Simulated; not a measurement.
# Single-point calculation, with input and output: AlN

System: AlN (Imm2, 2 atoms in the cell).
Method: DFT PBE, scalar-relativistic, plane waves, PAW, no spin polarisation.

The structure derives from a Materials Project entry. It belongs to a series of runs on one base structure; here: atom 1 (Al) moved by (-0.200, +0.000) A along x and z. Figures and captions count atoms from 1; the log counts them from 0 in places.

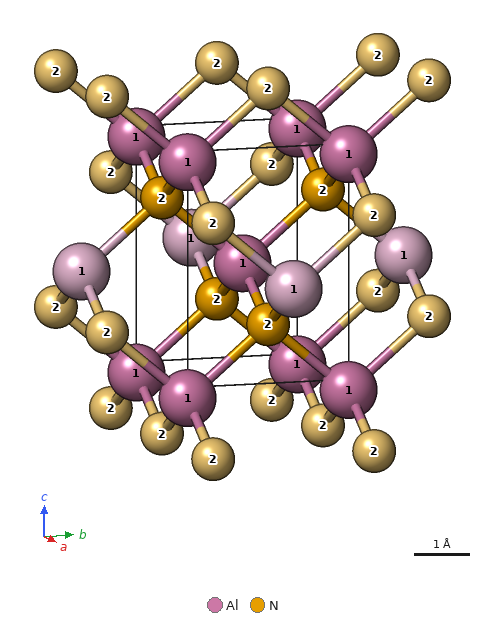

**Figure 1.** The structure as given in the input (ball-and-stick view of the cell 2 times as large as that of the calculation, set on its symmetry axes, seen slightly off an axis; neighbours outside the cell are drawn fainter; atoms are numbered from 1 in the order of the input). An atom can appear more than once, as a periodic image. Near neighbours in the periodic cell (some may lie outside the picture): Al has 4 N at 1.80 to 2.03 Å; N has 4 Al at 1.80 to 2.03 Å.

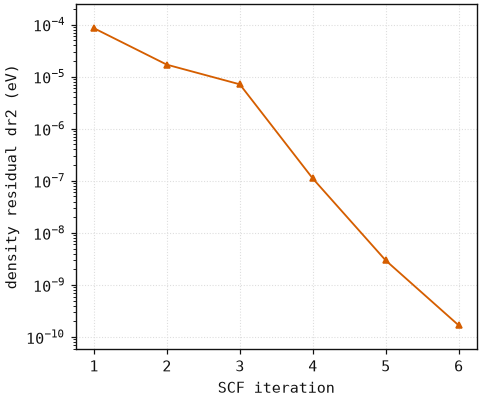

**Figure 2.** Convergence of the self-consistent field: density residual dr2 against the SCF iteration. The residual falls at every step.

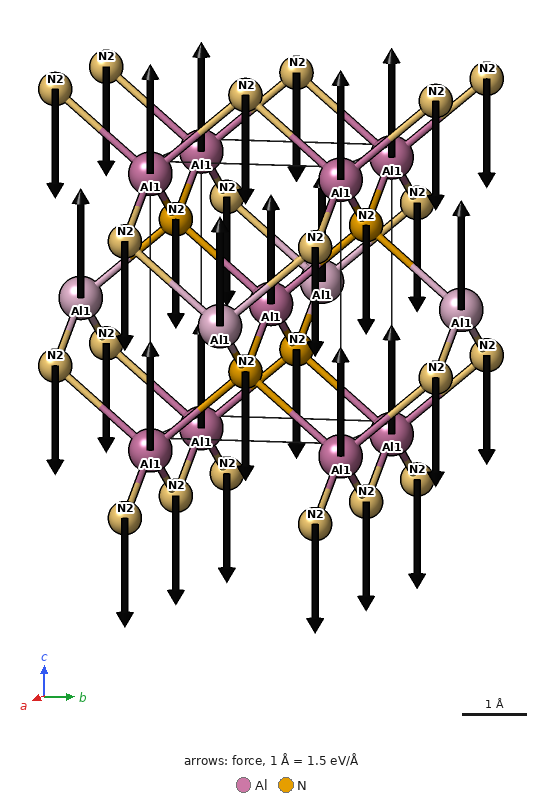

**Figure 3.** Forces on the atoms as black arrows (ball-and-stick view of the cell 2 times as large as that of the calculation, set on its symmetry axes, seen slightly off an axis; neighbours outside the cell are drawn fainter; atoms are numbered from 1 in the order of the input). The largest act on Al1 (2.62 eV/Å); N2 (2.62 eV/Å). The geometry is not a stationary point of this energy.

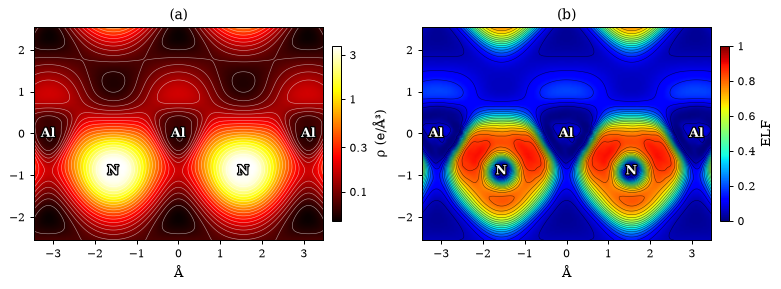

**Figure 4.** (a) valence charge density (pseudo); (b) ELF on the (010) plane of the conventional cell. Al–N (1.80 Å): the density is about 0.8 e/Å³ at the midpoint; the ELF is about 0.90 at the midpoint. Away from the nuclei the density in this plane falls to 0.05 e/Å³ at its lowest. Core electrons are frozen (PAW), so the fields are smoothed inside the atomic spheres.

These pictures come from the run below.

Input file:
```yaml
crystal:
  lattice:
    - [0.0, 2.2015871043, 2.2015871043]
    - [2.2015871043, 0.0, 2.2015871043]
    - [2.2015871043, 2.2015871043, 0.0]
  atoms:
    - { symbol: Al, position: [0.0454217777, -0.0454217777, -0.0454217777] }
    - { symbol: "N", position: [0.75, 0.75, 0.75] }
basis:
  ecutwfc: 420
kpoints:
  mp_grid: { grid: [10, 10, 10] }
hamiltonian:
  xc: pbe
scf:
  occupations: { method: gaussian, width: 0.05 }
output:
  forces: true
  stress: true
  eigenvalues: true
  write_density: true
  write_potential: true
  elf: true
  volumetric_format: npy
```

Run as:
```bash
dft run input.yaml --threads 2 --pin off --max-ram 5120MiB --backend cpu --events-out ev --progress --plain --runs-dir out
```

Log:
```
Engine: dft, x86_64-unknown-linux-gnu
Pseudopotentials: kind: paw
Pseudopotential: Al, paw, valence charge 3, recommended cutoff 420 eV (normal), Al.paw
Pseudopotential: N, paw, valence charge 5, recommended cutoff 420 eV (normal), N.paw
Functional definition: PBE
  parameter kappa = 0.804
  parameter beta = 0.06672455060314922
  exchange = pbe_x(kappa = kappa, mu = beta*pi^2/3)
  correlation = pbe_c(beta = beta)
Crystal: 2 atoms, lattice volume = 21.342 Å³
Basis set: ecut = 420 eV, 411 PW (Γ), exchange–correlation on 48×48×48 points (8 copies of the dense FFT grid, shifted against one another)
Bands: 8, of which v1, the nominal top of the filled ones, is band 4 counted from 1 (3 counted from 0)
Symmetry: 4 space group operations
Space group: Imm2 (ITA 44), of the structure as read, at distance tolerance 2.8e-5 Å
k-points: 171 of 1000 (time reversal used)
Non-local potential: Al, projectors of the file, l = 0: 2, l = 1: 2, l = 2: 1
Non-local potential: N, projectors of the file, l = 0: 2, l = 1: 2, l = 2: 1
PAW form: soft (Blöchl's): semilocal exchange-correlation on the pseudo side does not see the compensation charge
PAW one-centre angular grid: Al, 110 points (default); XC on 64 Gauss nodes
PAW one-centre angular grid: N, 110 points (default); XC on 64 Gauss nodes
Initial density: superposition of atomic densities (neutral atoms: chi_scale 0, normalization atom), corrected by the library's trained network
Initial wavefunctions: pseudopotential atomic-orbital guess
Functional: x = pbe(κ = 0.804, μ = 0.2195149727645171), c = pbe(β = 0.06672455060314922)
SCF iter   1: F=—  HF=-923.943076 eV  |F-HF|=—  |Δ(HF+E_count)|=         —  Δρ=9.86e-4  dr2=8.53e-5  ethr=1.77e-3  ⟨swp⟩=4.9  Hψ=10083  notcnv=0
preconditioner: auto → none  [insulator: Δε(μ)=2.816 eV  Ē_g=15.111 eV  σ=0.050 eV  W_gap=1.00  n_scr=0 (ndim 8)  ℏωp=22.7 eV  f_vac=0.000  D(μ)=0.00/eV (n_scr^D=0)  ε∞_Penn≈3.3]
SCF iter   2: F=—  HF=-923.943282 eV  |F-HF|=—  |Δ(HF+E_count)|=   2.06e-4  Δρ=4.38e-4  dr2=1.70e-5  ethr=1.07e-6  ⟨swp⟩=2.4  Hψ=3326  notcnv=0
SCF iter   3: F=—  HF=-923.943336 eV  |F-HF|=—  |Δ(HF+E_count)|=   5.40e-5  Δρ=2.19e-4  dr2=7.13e-6  ethr=2.13e-7  ⟨swp⟩=2.0  Hψ=1927  notcnv=0
SCF iter   4: F=—  HF=-923.943338 eV  |F-HF|=—  |Δ(HF+E_count)|=   1.51e-6  Δρ=3.67e-5  dr2=1.11e-7  ethr=8.92e-8  ⟨swp⟩=2.6  Hψ=1993  notcnv=0
iter 5 did not close the SCF: its close was put off for the readings that it lacked (scf_convergence_deferred on its scf_iter line)
SCF iter   5: F=-923.943338 eV  HF=-923.943338 eV  |F-HF|=1.02e-8  |Δ(HF+E_count)|=   3.01e-7  Δρ=6.30e-6  dr2=2.96e-9  ethr=1.39e-9  ⟨swp⟩=2.0  Hψ=1929  notcnv=0
SCF iter   6: F=-923.943338 eV  HF=-923.943338 eV  |F-HF|=4.31e-10  |Δ(HF+E_count)|=   1.05e-8  Δρ=1.49e-6  dr2=1.68e-10  ethr=3.70e-11  ⟨swp⟩=4.1  Hψ=6031  notcnv=0
SCF 1 converged in 6 iterations: F = -923.943338 eV  dr2 = 1.68e-10
  greatest PAW one-centre occupation: 0.790 electrons in one spin orbital (limit 2), on the N atom at site 1 (counted from 0), in its partial waves of l = 0
SCF converged after 6 iterations
Free energy (F): -923.943338 eV
Harris-Foulkes:  -923.943338 eV  (|F-HF|=4.31e-10)
Internal energy: -923.943338 eV  (E = F + TS)
E sigma→0 (E₀):  -923.943338 eV
Fermi energy:    8.586971 eV
--- Per-component energies (eV) ---
  E_band       = 13.657299
  E_kinetic    = 158.911708
  E_local      = -226.615588  (includes V_loc(G=0)·N_el)
  E_nonlocal   = 55.623746
  E_hartree    = 78.337790
  E_xc         = -101.618560
  E_vxc        = -107.661890  (∫ρ·V_xc dr)
  E_paw        = -595.176454  (= ΣΔE_a)
  E_vpaw       = -23.276328  (= ΣTr[D̂ρ^β])
  E_aug_tail   = 0.000094  (compensation charges beyond the density's cutoff)
  E_ewald      = -293.406074
  E_smearing   = -0.000000  (= −TS)
  E_closure    = 0.000000  (closes the sum)
  Σ components = -923.943338   (vs F -923.943338, Δ=0.00e0)
--- Forces (eV/Å), atoms counted from 1 ---
  atom   1  Al     2.62343888     0.00000000    -0.00000000
  atom   2  N     -2.62343845    -0.00000000     0.00000000
  max |Σ_I F_I| component: 4.36e-7 eV/Å
--- Stress (GPa, compression-positive) ---
       -0.138817       0.000000      -0.000000
        0.000000       6.817811      12.721903
       -0.000000      12.721903       6.817811
  P = ⅓ Tr σ = 4.4989 GPa (44.989 kbar)
--- Band table (eV; the first three rows and the last of 171) ---
  k-point 0: bands = ["-8.1253", "6.1618", "6.7451", "7.1808", "10.6080", "19.0087", "19.1135", "19.1303"]
  k-point 1: bands = ["-7.9852", "6.0949", "6.1156", "6.9093", "11.3376", "18.4674", "19.2633", "19.2902"]
  k-point 2: bands = ["-7.5876", "4.5000", "5.9998", "6.7439", "12.5156", "17.7009", "18.9567", "19.2398"]
  k-point 170: bands = ["-5.5705", "2.4111", "3.7458", "4.5784", "12.8486", "17.2476", "17.8114", "19.3702"]
```

Results in brief:

- outcome: converged
- space group (tolerance 0.01 Å): Imm2 (44)
- electrons treated: 8
- free energy: −923.9433 eV
- Fermi energy: 8.587 eV
- gap on the k-point mesh: 2.81 eV
- pressure: 4.50 GPa
- largest force (length of the vector): 2.623 eV/Å
- hardware: 2 threads of Intel Xeon (Sapphire Rapids), 32 GiB of memory available, shared host
- wall time: 1.6 s (CPU time 2.9 s)
- peak memory: 0.39 GiB
